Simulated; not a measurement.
# GaSb: why a crystal expands when it is heated

GaSb (space group F4̄3m, No. 216). Phonons at six volumes (LDA) give the vibrational free energy that is added to the static energy. Triangles mark the minima; the curves are shifted so that they don't overlap.

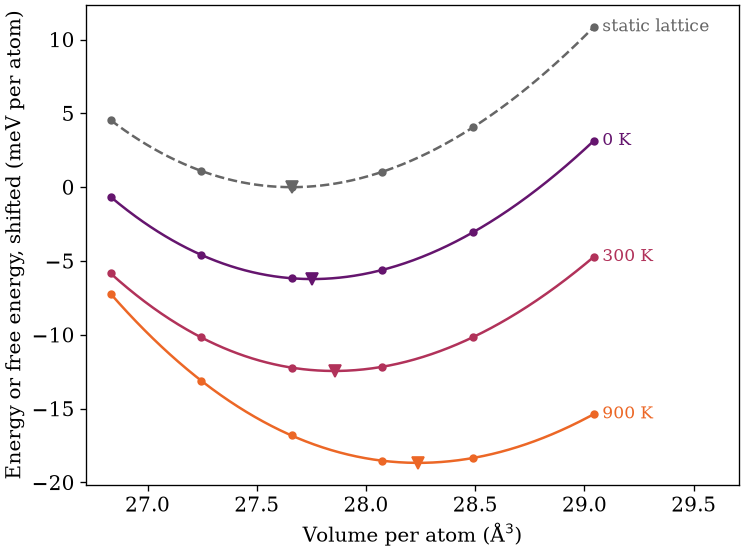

Zero-point vibrations alone move the best volume from 27.66 to 27.75 Å³ per atom, by 0.32 %. At 900 K the minimum lies at 28.24 Å³, 1.8 % above that at 0 K. Where phonons soften on expansion, a larger volume gains entropy, and with temperature that outweighs the elastic cost.

Unless a measurement is named, the values are calculated.

The run (DFPT phonons, LDA, GaSb, 2 atoms, k-mesh 12×12×12, cutoff 420 eV, q-mesh 4×4×4) took 5.5 min on 4 threads of Arm Neoverse V2, shared host.
